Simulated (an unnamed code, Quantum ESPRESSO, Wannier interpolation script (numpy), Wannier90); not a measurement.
# Berry curvature and Hall response of Fe4N, part 2 of 3

Aim: the intrinsic anomalous Hall and Nernst conductivities of Fe4N, and how far they are converged.

Quantum ESPRESSO and Wannier90; PBE, plane waves, spinors with spin–orbit coupling; Wannier interpolation.

So far. Step 2 (SCF on spinors): The run ends ferromagnetic, in the typed pattern.

### Step 7. Check of the interpolation

Level of this step: PBE plane-wave DFT on spinors with spin-orbit coupling, PseudoDojo norm-conserving fully relativistic potentials; Wannier interpolation (Wannier90).

Before any sum the model is held against the path.

Input file w.win:

```
(the same file with)
geninterp = true
```

Run with:

```bash
$ OMP_NUM_THREADS=1 postw90.x w > geninterp.out
```

Log:

```text
[excerpt: banners, tables of k-points and intermediate centres left out]
                                    SYSTEM
                                    ------
                              Lattice Vectors (Ang)
                    a_1     3.673673   0.000000   0.000000
                    a_2     0.000000   3.673673   0.000000
                    a_3     0.000000   0.000000   3.673673
                   Unit Cell Volume:      49.57943  (Ang^3)
                        Reciprocal-Space Vectors (Ang^-1)
                    b_1     1.710328   0.000000   0.000000
                    b_2     0.000000   1.710328   0.000000
                    b_3     0.000000   0.000000   1.710328
 *----------------------------------------------------------------------------*
 |   Site       Fractional Coordinate          Cartesian Coordinate (Ang)     |
 +----------------------------------------------------------------------------+
 | fe   1   0.00000   0.50000   0.50000   |    0.00000   1.83684   1.83684    |
 | fe   2   0.50000   0.50000   0.00000   |    1.83684   1.83684   0.00000    |
 | fe   3   0.50000   0.00000   0.50000   |    1.83684   0.00000   1.83684    |
 | fe   4   0.00000   0.00000   0.00000   |    0.00000   0.00000   0.00000    |
 | n    1   0.50000   0.50000   0.50000   |    1.83684   1.83684   1.83684    |
 *----------------------------------------------------------------------------*
 *-------------------------------- POSTW90 -----------------------------------*
 |  Number of Wannier Functions               :                80             |
 |  Number of electrons per state             :                 1             |
 |  Scissor shift applied to conduction bands :             0.000             |
 |  Number of valence bands                   :       not defined             |
[... cut ...]
 |  Global interpolation k-points defined     :                 F             |
 *----------------------------------------------------------------------------*
 *----------------------------------------------------------------------------*
 *------------------------Generic Band Interpolation--------------------------*
 |  Compute Properties at given k-points      :                 T             |
 |  Calculate band gradients                  :                 F             |
 |  Write data into a single file             :                 T             |
 *----------------------------------------------------------------------------*
 *---------------------------------- K-MESH ----------------------------------*
 +----------------------------------------------------------------------------+
 |                    Distance to Nearest-Neighbour Shells                    |
 |                    ------------------------------------                    |
 |          Shell             Distance (Ang^-1)          Multiplicity         |
 |          -----             -----------------          ------------         |
 +----------------------------------------------------------------------------+
 | The b-vectors are chosen automatically                                     |
 | The following shells are used:                       1                     |
 +----------------------------------------------------------------------------+
 |                        Shell   # Nearest-Neighbours                        |
 |                        -----   --------------------                        |
 |                          1               6                                 |
 +----------------------------------------------------------------------------+
 | Completeness relation is fully satisfied [Eq. (B1), PRB 56, 12847 (1997)]  |
 +----------------------------------------------------------------------------+
 |                  b_k Vectors (Ang^-1) and Weights (Ang^2)                  |
 |                  ----------------------------------------                  |
 |            No.         b_k(x)      b_k(y)      b_k(z)        w_b           |
 |            ---        --------------------------------     --------        |
 +----------------------------------------------------------------------------+
 |                           b_k Directions (Ang^-1)                          |
 |                           -----------------------                          |
 |            No.           x           y           z                         |
 |            ---        --------------------------------                     |
 +----------------------------------------------------------------------------+
 Reading restart information from file w.chk :
 written on   at 23:44:25 ... done
 *---------------------------------------------------------------------------*
 |                      Generic Band Interpolation routines                  |
 *---------------------------------------------------------------------------*
 |                                All done.                                  |
 *---------------------------------------------------------------------------*
 *===========================================================================*
 *===========================================================================*
 All done: postw90 exiting
[key lines of the parts left out:]
|  Fermi energy (eV)                         :             0.000             |
```

Wannier model against the run's bands. Electronic bands along the path, in eV, zero at the Fermi level; # counts the bands kept:

| point | #30 | #31 | #32 | #33 | #34 | #35 | #36 | #37 |
| --- | --- | --- | --- | --- | --- | --- | --- | --- |
| Γ | -0.64 | -0.56 | -0.54 | -0.52 | 0.17 | 0.17 | 1.79 | 1.80 |
| X | -0.67 | -0.64 | -0.22 | 0.10 | 0.11 | 0.14 | 0.40 | 0.44 |
| M | -0.67 | -0.67 | 0.01 | 0.01 | 0.18 | 0.39 | 0.60 | 0.73 |
| Γ | -0.64 | -0.56 | -0.54 | -0.52 | 0.17 | 0.17 | 1.79 | 1.80 |
| R | -0.73 | -0.73 | -0.63 | -0.60 | -0.58 | -0.25 | -0.24 | 1.50 |
| X | -0.67 | -0.64 | -0.22 | 0.10 | 0.11 | 0.14 | 0.40 | 0.44 |

The same for DFT:

| point | #30 | #31 | #32 | #33 | #34 | #35 | #36 | #37 |
| --- | --- | --- | --- | --- | --- | --- | --- | --- |
| Γ | -0.64 | -0.56 | -0.54 | -0.52 | 0.17 | 0.17 | 1.79 | 1.80 |
| X | -0.67 | -0.64 | -0.22 | 0.10 | 0.11 | 0.14 | 0.40 | 0.44 |
| M | -0.67 | -0.67 | 0.01 | 0.01 | 0.18 | 0.39 | 0.60 | 0.73 |
| Γ | -0.64 | -0.56 | -0.54 | -0.52 | 0.17 | 0.17 | 1.79 | 1.80 |
| R | -0.73 | -0.73 | -0.63 | -0.60 | -0.58 | -0.25 | -0.24 | 1.50 |
| X | -0.67 | -0.64 | -0.22 | 0.10 | 0.11 | 0.14 | 0.40 | 0.44 |

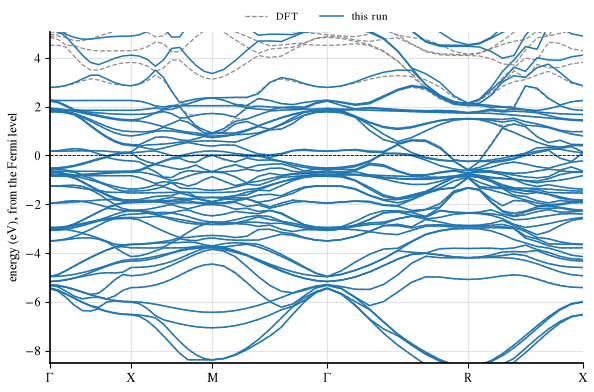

Electronic bands along the path; dashed: DFT.

Numbers from this step:

| Quantity | Value |
| --- | --- |
| miss along the path near the Fermi energy, r.m.s. | 0.0067 eV |
| miss along the path near the Fermi energy, largest | 0.1022 eV |

### Step 8. Hall conductivity by postw90

postw90 sums the same curvature point by point at zero temperature, here on a coarse mesh as a check of size and sign.

Input file w.win:

```
(the same file with)
berry = true
berry_task = ahc
berry_kmesh = 12 12 12
berry_curv_adpt_kmesh = 5
berry_curv_adpt_kmesh_thresh = 50
fermi_energy_min = 18.1060
fermi_energy_max = 20.1060
fermi_energy_step = 0.1
```

Run with:

```bash
$ OMP_NUM_THREADS=1 mpirun -n 4 postw90.x w > ahc.out
```

Log:

```text
[excerpt: banners, tables of k-points and intermediate centres left out]
                                    SYSTEM
                                    ------
                              Lattice Vectors (Ang)
                    a_1     3.673673   0.000000   0.000000
                    a_2     0.000000   3.673673   0.000000
                    a_3     0.000000   0.000000   3.673673
                   Unit Cell Volume:      49.57943  (Ang^3)
                        Reciprocal-Space Vectors (Ang^-1)
                    b_1     1.710328   0.000000   0.000000
                    b_2     0.000000   1.710328   0.000000
                    b_3     0.000000   0.000000   1.710328
 *----------------------------------------------------------------------------*
 |   Site       Fractional Coordinate          Cartesian Coordinate (Ang)     |
 +----------------------------------------------------------------------------+
 | fe   1   0.00000   0.50000   0.50000   |    0.00000   1.83684   1.83684    |
 | fe   2   0.50000   0.50000   0.00000   |    1.83684   1.83684   0.00000    |
 | fe   3   0.50000   0.00000   0.50000   |    1.83684   0.00000   1.83684    |
 | fe   4   0.00000   0.00000   0.00000   |    0.00000   0.00000   0.00000    |
 | n    1   0.50000   0.50000   0.50000   |    1.83684   1.83684   1.83684    |
 *----------------------------------------------------------------------------*
 *-------------------------------- POSTW90 -----------------------------------*
 |  Number of Wannier Functions               :                80             |
 |  Number of electrons per state             :                 1             |
 |  Scissor shift applied to conduction bands :             0.000             |
 |  Number of valence bands                   :       not defined             |
[... cut ...]
 ==========  -496.5474  -496.5474    -0.0000
 Fermi energy (ev):   19.1060
  Points triggering refinement:   32( 1.85%)
 AHC (S/cm)       x          y          z
 ==========  -360.9910  -360.9910    -0.0000
 Fermi energy (ev):   19.2060
  Points triggering refinement:   38( 2.20%)
 AHC (S/cm)       x          y          z
 ==========  -435.8057  -435.8057    -0.0000
 Fermi energy (ev):   19.3060
  Points triggering refinement:    8( 0.46%)
 AHC (S/cm)       x          y          z
 ==========  -203.2195  -203.2195    -0.0000
 Fermi energy (ev):   19.4060
  Points triggering refinement:   10( 0.58%)
 AHC (S/cm)       x          y          z
 ==========  -348.9200  -348.9200    -0.0000
 Fermi energy (ev):   19.5060
  Points triggering refinement:   24( 1.39%)
 AHC (S/cm)       x          y          z
 ==========  -128.6217  -128.6217    -0.0000
 Fermi energy (ev):   19.6060
  Points triggering refinement:   12( 0.69%)
 AHC (S/cm)       x          y          z
 ==========  -425.3631  -425.3631    -0.0000
 Fermi energy (ev):   19.7060
  Points triggering refinement:   16( 0.93%)
 AHC (S/cm)       x          y          z
 ==========  -301.7295  -301.7295    -0.0000
 Fermi energy (ev):   19.8060
  Points triggering refinement:    0( 0.00%)
 AHC (S/cm)       x          y          z
 ==========  -178.4072  -178.4072    -0.0000
 Fermi energy (ev):   19.9060
  Points triggering refinement:    3( 0.17%)
 AHC (S/cm)       x          y          z
 ==========  -348.6942  -348.6942    -0.0000
 Fermi energy (ev):   20.0060
  Points triggering refinement:   41( 2.37%)
 AHC (S/cm)       x          y          z
 ==========  -388.7719  -388.7719     0.0000
 Fermi energy (ev):   20.1060
  Points triggering refinement:   64( 3.70%)
 AHC (S/cm)       x          y          z
 ==========  -212.5117  -212.5117    -0.0000
 *===========================================================================*
 *===========================================================================*
 All done: postw90 exiting
```

T = 0 K, mesh [12, 12, 12]. Anomalous Hall conductivity, yz = zx against shift of the Fermi energy, zero at the Fermi energy typed for the model:

| shift of the Fermi energy (eV) | anomalous Hall conductivity, yz = zx (S/cm) |
| --- | --- |
| -1.000 | -9.3 |
| -0.900 | -357 |
| -0.800 | -251 |
| -0.700 | -601 |
| -0.600 | -285 |
| -0.500 | -187 |
| -0.400 | -315 |
| -0.300 | -292 |
| -0.200 | -648 |
| -0.100 | -496 |
| 0.000 | -361 |
| 0.100 | -436 |
| 0.200 | -203 |
| 0.300 | -349 |
| 0.400 | -129 |
| 0.500 | -425 |
| 0.600 | -302 |
| 0.700 | -178 |
| 0.800 | -349 |
| 0.900 | -389 |
| 1.000 | -212 |

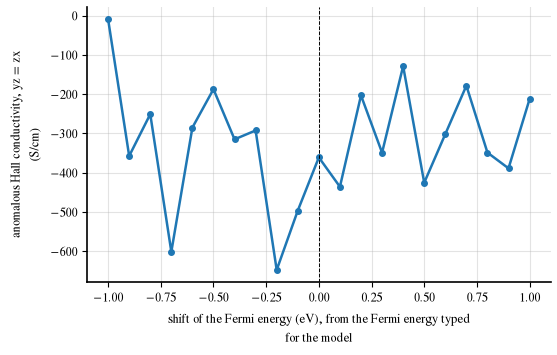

Anomalous Hall conductivity, yz = zx, plotted against shift of the Fermi energy.

The scan is centred on the Fermi energy typed for the model. At zero temperature and on this coarse mesh it is a rough check: at zero shift it gives (-361, -361, 0) S/cm, and the dense sum at 300 K, made further on, gives (-1134, -1134, 0). The two lie far apart, so the check confirms nothing.

[end of part 2 of 3]

[Logs and program files are shortened in this print: banners, set-up blocks, solver, clock and traceback lines can be left out without a mark of their own.]

[Logs are printed without paths, hosts, clocks, repeated set-up lines and the standing remarks that a program may print on its own settings, such as how far it seeks lower states.]

[Hosts, paths, dates, database ids (printed as entryN), source tags and the programs' standing remarks are cut or masked in the printed files.]

[Where a cell is said to come from a database of computed structures, the database is the Materials Project.]

[Lattice constants of own cells that a recipe calls measured were typed without a cited source.]

[This study's Quantum ESPRESSO runs used version 7.5.]
